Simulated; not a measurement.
# Settings and their price: amorphous carbon (160 atoms)

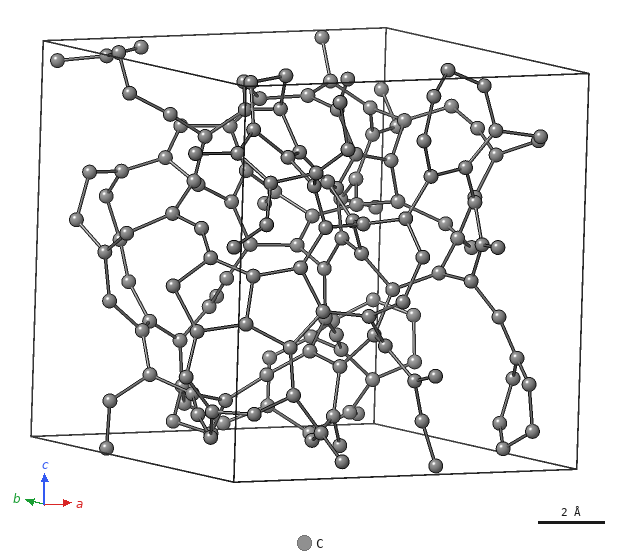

The cell (carbon grey). Some periodic images of atoms are drawn too.

Density of this cell: 1.80 g/cm³. The cell holds 160 atoms: 160 C. Cell: a = 12.112 Å, b = 12.112 Å, c = 12.112 Å, α = 90.0°, β = 90.0°, γ = 90.0°. 160 atoms (160 C) placed at random at 1.8 g/cm³, melted at 5500 K for 10 ps at fixed volume with the LCBOP (Los and Fasolino, Phys. Rev. B 68, 024107 (2003)). Quenched from 4800 K to 300 K at 500 K/ps and fixed volume, held 5 ps, then minimised at fixed cell.

Geometry: as built.

Reference run: Kohn-Sham DFT, PBE, PAW (set soft_2), plane waves, cutoff 420 eV, Γ point, gaussian smearing of 0.025 eV.

* r.m.s. force component: 1.385 eV/Å
* pressure: -16.56 GPa
* spacing of highest filled and lowest empty level: 0.0283 eV
* SCF cycles: 17
* time: 70 s on 4 threads of Arm Neoverse V1, shared host

Q: Estimate how much each variant changes the results, and its time and memory.
- dispersion D4
- cutoff 600 eV
- JTH PAW set (780 eV)
- accuracy low
- cutoff 350 eV
- support functions medium
- functional PBEsol
- functional RPBE
- accuracy = "medium", magnetization.spin_polarized = true, scf.algorithm = "direct_min" and starting moments = "other"

Differences are against the plane-wave reference (Kohn-Sham DFT, PBE, PAW (set soft_2), plane waves), whose r.m.s. force component is 1.38 eV/Å. Energies are set beside the reference only for runs with its functional, potentials and electron count. The program adds a Pulay correction for the finite basis to its stress, so pressure follows the cutoff otherwise than in a code without one. Times are for 4 threads of Arm Neoverse V1, shared host. The reference's time includes grids, which some other runs skip.

```
                                                                                                                  run  Δ force, r.m.s. (meV/Å)  share of r.m.s. force (%)  Δ energy (meV/atom)  Δ pressure (GPa)  cycles     time  host memory (GiB)
                                                                                                            reference                        -                          -                    -                 -      17     70 s                2.4
                                                                                                        dispersion D4                     11.9                      0.862                    -             -2.04      17     71 s                2.5
                                                                                                        cutoff 600 eV                    0.707                      0.051                -3.12           -9.0e-4      17  1.7 min                3.8
                                                                                                 JTH PAW set (780 eV)                     6.07                      0.438                    -            -0.250      18  3.8 min                6.8
                                                                                                         accuracy low                        0                          0                    0                 0      17     67 s                2.4
                                                                                                        cutoff 350 eV                     8.35                      0.603                 26.1           -0.0724      17     53 s                2.0
                                                                                             support functions medium                    0.994                     0.0718                -3.55           -0.0145      25  4.2 min                2.9
                                                                                                    functional PBEsol                     40.6                       2.93                    -             -2.47      17     69 s                2.5
                                                                                                      functional RPBE                     37.2                       2.68                    -              3.00      17     69 s                2.5
accuracy = "medium", magnetization.spin_polarized = true, scf.algorithm = "direct_min" and starting moments = "other"                      103                       7.41                -2.73             0.136      24   23 min                5.6
```

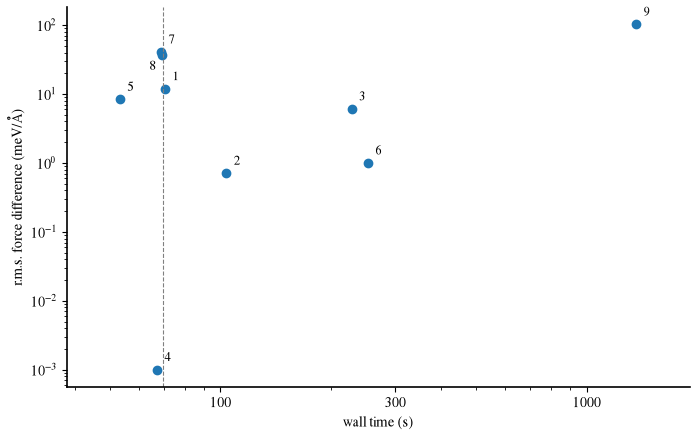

Force difference from the reference against wall time; the dashed line marks the reference's time. Points: 1 dispersion D4; 2 cutoff 600 eV; 3 JTH PAW set (780 eV); 4 accuracy low; 5 cutoff 350 eV; 6 support functions medium; 7 functional PBEsol; 8 functional RPBE; 9 accuracy = "medium", magnetization.spin_polarized = true, scf.algorithm = "direct_min" and starting moments = "other".

Accuracy low had no effect here: forces stay within 0.002 meV/Å and the energy within 0.002 meV/atom. Among the changes of functional, dispersion, potentials or spin set against this reference that can be judged, functional PBEsol moves the forces most, by 41 meV/Å r.m.s. (2.9 %). Left aside, for changing more than the model or being in doubt: accuracy = "medium", magnetization.spin_polarized = true, scf.algorithm = "direct_min" and starting moments = "other" (103 meV/Å). Among numerical settings that move the forces the force difference runs from 0.71 meV/Å (cutoff 600 eV) to 8.3 meV/Å (cutoff 350 eV). At 160 atoms the run with support functions medium takes roughly 3.6 times the time of plane waves (whose run also made extra analyses, so the like-for-like ratio is larger), in 25 SCF cycles against 17. Differences between support functions and plane waves include what basis error the plane-wave run still has. 

[Logs are printed without paths, hosts, clocks, repeated set-up lines and the standing remarks that a program may print on its own settings, such as how far it seeks lower states.]

[Hosts, paths, dates, database ids (printed as entryN), source tags and the programs' standing remarks are cut or masked in the printed files.]
